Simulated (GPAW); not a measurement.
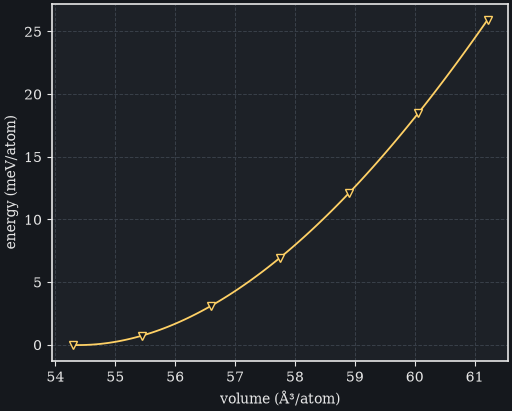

The plot gives the computed energy against volume for Sr, space group Im-3m (No. 229).

Structure:
```
CELL_PARAMETERS angstrom
-2.43500 2.43500 2.43500
2.43500 -2.43500 2.43500
2.43500 2.43500 -2.43500
ATOMIC_POSITIONS crystal
Sr 0.00000 0.00000 0.00000
```

Calculation (GPAW 26.7.0): PAW DFT in plane waves, on a grid or in atomic orbitals, no spin polarisation; energies at scaled volumes of the given cell, shape and fractions fixed, counted from the fit's minimum, third-order Birch-Murnaghan fit. Level: PBE.

- k mesh: 8×8×8
- occupations: Fermi–Dirac
- smearing width: 0.05 eV
- potentials: GPAW PAW data sets (gpaw data 1.2.1)
- wave cutoff: 600 eV
- program settings: basis pw

From this curve and the settings, what does the calculation give for the pressure at the same points?

The pressure falls from −0.01 GPa at volume 54.29 Å³/atom to −1.12 GPa at 61.22 Å³/atom.

| volume (Å³/atom) | pressure (GPa) |
| --- | --- |
| 54.29 | −0.01 |
| 55.44 | −0.24 |
| 56.60 | −0.46 |
| 57.75 | −0.65 |
| 58.91 | −0.82 |
| 60.06 | −0.98 |
| 61.22 | −1.12 |

Limits of the calculation: the fit and the printed pressures don't fully agree, or the minimum lies near the end of the range.

Run time: the PBE equation of state behind this took 77 s on one thread of AMD EPYC 7R43 (Zen 3). The host was shared, so the time is rough.
